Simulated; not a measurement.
# Run report: SiHCl$_{3}$O, geometry relaxation

System: SiHCl$_{3}$O.
Method: RKS PBE0-D4/def2-SVP.

The input holds or restrains some coordinates. Figures and captions count atoms from 1; the log counts them from 0 in places.

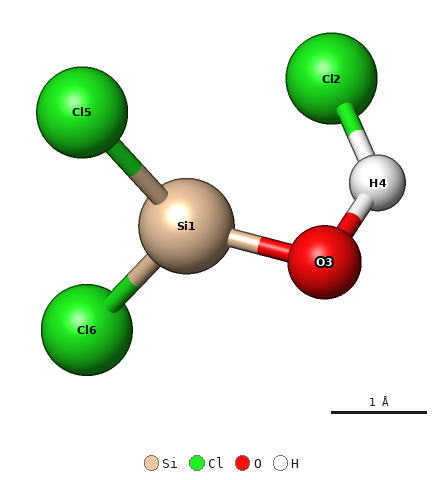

The input geometry (ball-and-stick view, seen at a tilt; atoms are numbered from 1 in the order of the input). Bond lengths as drawn: Cl–H 1.59 Å, Cl–Si 1.97 Å, H–O 1.27 Å and O–Si 1.55 Å.

## Input file
```yaml
crystal:
  periodic: [false, false, false]
  atoms:
    - {symbol: Si, position_ang: [0.357500, 0.269100, 0.418200]}
    - {symbol: Cl, position_ang: [-1.509900, -0.304000, -1.307100]}
    - {symbol: O, position_ang: [0.700400, -1.155200, -0.096400]}
    - {symbol: H, position_ang: [-0.284600, -1.235800, -0.890000]}
    - {symbol: Cl, position_ang: [1.274200, 1.872500, -0.280200]}
    - {symbol: Cl, position_ang: [-0.537700, 0.553400, 2.155500]}
basis:
  gaussian: {orbitals: def2-SVP}
hamiltonian: {xc: pbe0, dispersion: d4}
relax: {f_tol: 0.04, max_steps: 150, escape_saddle: false, constraints: [{distance: [1, 3]}, {distance: [0, 1]}, {distance: [2, 3]}]}
```

Run on 4 threads of Arm Neoverse V2, 23 GiB of memory available, shared host.

Launched with:
```bash
dft run in.yaml --threads 4 --pin off --events-out ev --progress --plain --max-ram 9574MiB
```

## What the program printed
```
Functional definition: PBE0
  name "PBE0"
  cite "Adamo & Barone, J. Chem. Phys. 110, 6158 (1999) doi:10.1063/1.478522"
  cite "Perdew, Burke & Ernzerhof, Phys. Rev. Lett. 77, 3865 (1996) doi:10.1103/PhysRevLett.77.3865"
  parent pbe
  parameter a = 0.25
  parameter kappa = 0.804
  parameter beta = 0.06672455060314922
  exchange = (1 - a)*pbe_x(kappa = kappa, mu = beta*pi^2/3) + a*exact_x
  correlation = pbe_c(beta = beta)
882 factors; integrals over basis functions are off by at most 2.7e-4 eV
mean field evaluation 1: about -47473.1713 eV, gradient 5.2e1 eV
mean field evaluation 2: about -47448.9417 eV, gradient 1.2e2 eV
mean field evaluation 4: about -47478.1208 eV, gradient 5.8e0 eV
mean field evaluation 8: about -47478.2091 eV, gradient 7.1e-2 eV
mean field -47478.20908769 eV, -1744.7920020867 hartree, gradient 2.2e-5 eV, S^2 0.000000; 0 other end points of the search recorded, 0 dependent functions left out
the calculation of the forces begins
reference -47478.20910790 eV, -1744.7920028293 hartree; 37, 37 occupied and 54, 54 virtual orbitals, 882 factors
relax step   1: F+E_penalty+E_count = -47478.41641565 eV  Δ(F+E_penalty+E_count) = +0.000e0 eV  max|allowed force component| = 1.506e0 eV/Å  Δτ_max = 0.0000 Å  (24 SCF iters, accepted)
  distance Cl 1 - H 3 held at 1.594862 Å   reaction = -6.0154e-1 eV/Å
  distance Si 0 - Cl 1 held at 2.606202 Å   reaction = +1.5205e0 eV/Å
  distance O 2 - H 3 held at 1.267487 Å   reaction = +9.8876e-1 eV/Å
these checks for a lower state are left out or cut short: starts, cluster_reference, orbital_swaps, neighbouring_geometries, increment
882 factors; integrals over basis functions are off by at most 2.7e-4 eV
mean field evaluation 16: about -47478.1969 eV, gradient 7.2e0 eV
mean field -47478.31865033 eV, -1744.7960284395 hartree, gradient 1.4e-5 eV, S^2 0.000000; 0 other end points of the search recorded, 0 dependent functions left out
the calculation of the forces begins
reference -47478.31867035 eV, -1744.7960291750 hartree; 37, 37 occupied and 54, 54 virtual orbitals, 882 factors
relax step   2: F+E_penalty+E_count = -47478.52186388 eV  Δ(F+E_penalty+E_count) = -1.054e-1 eV  max|allowed force component| = 7.376e-1 eV/Å  Δτ_max = 0.0768 Å  (27 SCF iters, accepted)
  distance Cl 1 - H 3 held at 1.594862 Å   reaction = -5.0085e-1 eV/Å
  distance Si 0 - Cl 1 held at 2.606202 Å   reaction = +1.1795e0 eV/Å
  distance O 2 - H 3 held at 1.267487 Å   reaction = +1.2479e0 eV/Å
these checks for a lower state are left out or cut short: starts, cluster_reference, orbital_swaps, neighbouring_geometries, increment
882 factors; integrals over basis functions are off by at most 2.7e-4 eV
mean field -47478.33038117 eV, -1744.7964595397 hartree, gradient 1.9e-5 eV, S^2 0.000000; 0 other end points of the search recorded, 0 dependent functions left out
the calculation of the forces begins
reference -47478.33040114 eV, -1744.7964602737 hartree; 37, 37 occupied and 54, 54 virtual orbitals, 882 factors
relax step   3: F+E_penalty+E_count = -47478.53404262 eV  Δ(F+E_penalty+E_count) = -1.218e-2 eV  max|allowed force component| = 1.708e-1 eV/Å  Δτ_max = 0.0279 Å  (27 SCF iters, accepted)
  distance Cl 1 - H 3 held at 1.594862 Å   reaction = -5.7422e-1 eV/Å
  distance Si 0 - Cl 1 held at 2.606202 Å   reaction = +1.3630e0 eV/Å
  distance O 2 - H 3 held at 1.267487 Å   reaction = +1.1766e0 eV/Å
these checks for a lower state are left out or cut short: starts, cluster_reference, orbital_swaps, neighbouring_geometries, increment
882 factors; integrals over basis functions are off by at most 2.7e-4 eV
mean field evaluation 32: about -47478.3311 eV, gradient 2.5e-2 eV
mean field -47478.33106288 eV, -1744.7964845922 hartree, gradient 1.1e-5 eV, S^2 0.000000; 0 other end points of the search recorded, 0 dependent functions left out
the calculation of the forces begins
reference -47478.33108283 eV, -1744.7964853254 hartree; 37, 37 occupied and 54, 54 virtual orbitals, 882 factors
relax step   4: F+E_penalty+E_count = -47478.53475140 eV  Δ(F+E_penalty+E_count) = -7.088e-4 eV  max|allowed force component| = 1.021e-2 eV/Å  Δτ_max = 0.0056 Å  (27 SCF iters, accepted)
  distance Cl 1 - H 3 held at 1.594862 Å   reaction = -5.9516e-1 eV/Å
  distance Si 0 - Cl 1 held at 2.606202 Å   reaction = +1.4071e0 eV/Å
  distance O 2 - H 3 held at 1.267487 Å   reaction = +1.1871e0 eV/Å
```

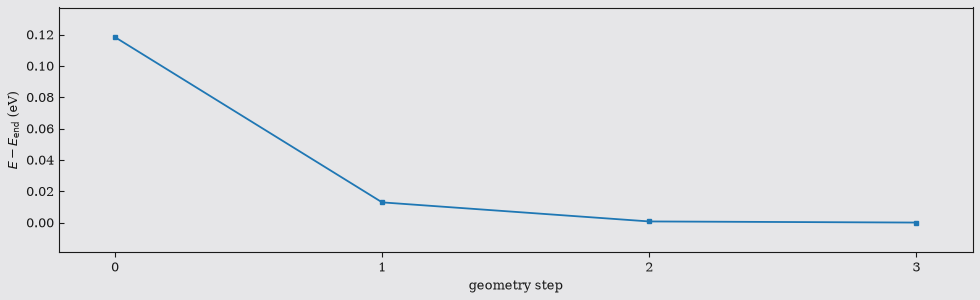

Progress of the restrained relaxation, step by step (the first geometry is step 0 here and step 1 in the log).

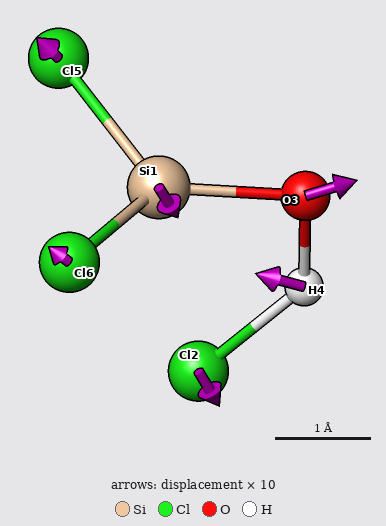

The starting structure with the displacements as pink arrows, magnified 10 times (ball-and-stick view, seen at a tilt). The two geometries are laid on each other by the best rigid fit. O3 moves most after the best rigid fit: 0.058 Å. By element the largest moves are O 0.058 Å, H 0.057 Å, Cl 0.051 Å, Si 0.051 Å. Among the contacts that change: Si1–Cl5 1.975 → 2.011 Å, Si1–O3 1.553 → 1.582 Å. Among the angles that change: Cl2–H4–O3 136.4° → 144.9°, Si1–O3–H4 95.4° → 88.1°, Cl5–Si1–Cl6 113.9° → 110.5°. Over 3 geometry steps the energy falls by 0.118 eV. The largest force component goes from 1.5 to 0.01 eV/Å. (Atoms are counted from 1 in the order of the input.)

```
882 factors; integrals over basis functions are off by at most 2.7e-4 eV
mean field -47478.33106288 eV, -1744.7964845922 hartree, gradient 1.1e-5 eV, S^2 0.000000; 1 other end points of the search recorded, 0 dependent functions left out
the calculation of the forces begins
reference -47478.33108283 eV, -1744.7964853254 hartree; 37, 37 occupied and 54, 54 virtual orbitals, 882 factors
Total energy: -47478.53477135 eV, -1744.8039707402 hartree
Atom 0 at     0.329334     0.247446     0.382070 Å, force    -1.005875    -0.320880    -0.929724 eV/Å
Atom 1 at    -1.541811    -0.330288    -1.337617 Å, force     0.541155     0.631209     0.750683 eV/Å
Atom 2 at     0.732832    -1.203178    -0.104024 Å, force    -0.956543     0.024490    -0.706365 eV/Å
Atom 3 at    -0.284547    -1.187359    -0.859809 Å, force     1.421156    -0.338353     0.883722 eV/Å
Atom 4 at     1.290868     1.896063    -0.252518 Å, force     0.007729     0.006935    -0.008527 eV/Å
Atom 5 at    -0.526777     0.577315     2.171898 Å, force    -0.007621    -0.003402     0.010211 eV/Å
Dipole moment:     0.163209     0.351196     0.313590 e Å
```

## Trajectory as extended XYZ (Å, eV, eV/Å), 4 frames, from step=1 to step=4
```
6
Properties=species:S:1:pos:R:3:forces:R:3 step=1 energy=-47478.41642
Si    0.3575    0.2691    0.4182   -1.5841  -0.3244  -1.3663
Cl   -1.5099   -0.3040   -1.3071    0.2263   0.5033   0.4524
O     0.7004   -1.1552   -0.0964   -0.0552  -1.5693  -0.9052
H    -0.2846   -1.2358   -0.8900    1.2275   0.4001   1.1564
Cl    1.2742    1.8725   -0.2802    0.4477   0.7541  -0.1353
Cl   -0.5377    0.5534    2.1555   -0.2622   0.2363   0.7979
6
Properties=species:S:1:pos:R:3:forces:R:3 step=2 energy=-47478.52186
Si    0.3094    0.2550    0.3725   -1.0268   0.3526  -0.5966
Cl   -1.5450   -0.3528   -1.3549    0.4956   0.6639   0.7368
O     0.7184   -1.1803   -0.1000   -0.7374  -0.7622  -0.9765
H    -0.2864   -1.2052   -0.8722    1.4109  -0.1903   0.9633
Cl    1.3069    1.8995   -0.2331   -0.0900  -0.0503  -0.0377
Cl   -0.5034    0.5839    2.1876   -0.0524  -0.0138  -0.0893
6
Properties=species:S:1:pos:R:3:forces:R:3 step=3 energy=-47478.53404
Si    0.3292    0.2481    0.3828   -1.0483  -0.1320  -0.8607
Cl   -1.5404   -0.3309   -1.3382    0.5295   0.6260   0.7406
O     0.7297   -1.1993   -0.1033   -0.8818  -0.1440  -0.7441
H    -0.2849   -1.1920   -0.8630    1.4055  -0.2836   0.9038
Cl    1.2939    1.8983   -0.2553   -0.0385  -0.0603   0.0302
Cl   -0.5276    0.5759    2.1770    0.0336  -0.0061  -0.0699
6
Properties=species:S:1:pos:R:3:forces:R:3 step=4 energy=-47478.53475
Si    0.3293    0.2474    0.3821   -1.0059  -0.3209  -0.9297
Cl   -1.5418   -0.3303   -1.3376    0.5412   0.6312   0.7507
O     0.7328   -1.2032   -0.1040   -0.9565   0.0245  -0.7064
H    -0.2845   -1.1874   -0.8598    1.4212  -0.3384   0.8837
Cl    1.2909    1.8961   -0.2525    0.0077   0.0069  -0.0085
Cl   -0.5268    0.5773    2.1719   -0.0076  -0.0034   0.0102
```

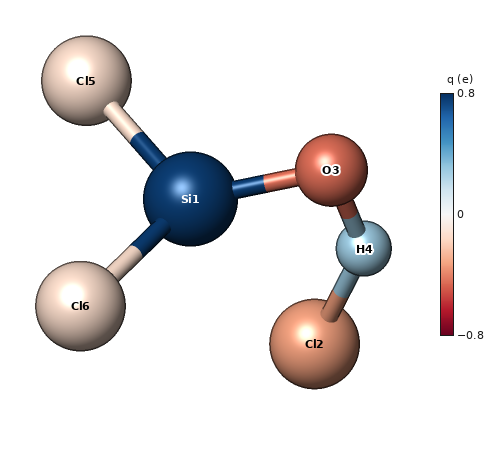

Mulliken charges, as the colour of each atom (ball-and-stick view, seen at a tilt; atoms are numbered from 1 in the order of the input). By element: Si +0.76, Cl −0.33 to −0.14, O −0.45 and H +0.29 e.

## Summary

```tsv
quantity	value
outcome	converged under the restraints of the input
total energy	−47478.5348 eV
mean-field energy	−47478.3311 eV
dispersion energy	−0.2037 eV
SCF solution under orbital rotations	stable
largest force (length of the vector) at the end, held atoms and coordinates included	1.707 eV/Å
dipole moment	2.39 D
wall time	4.5 s (CPU time 16 s)
peak memory	0.2 GiB
```
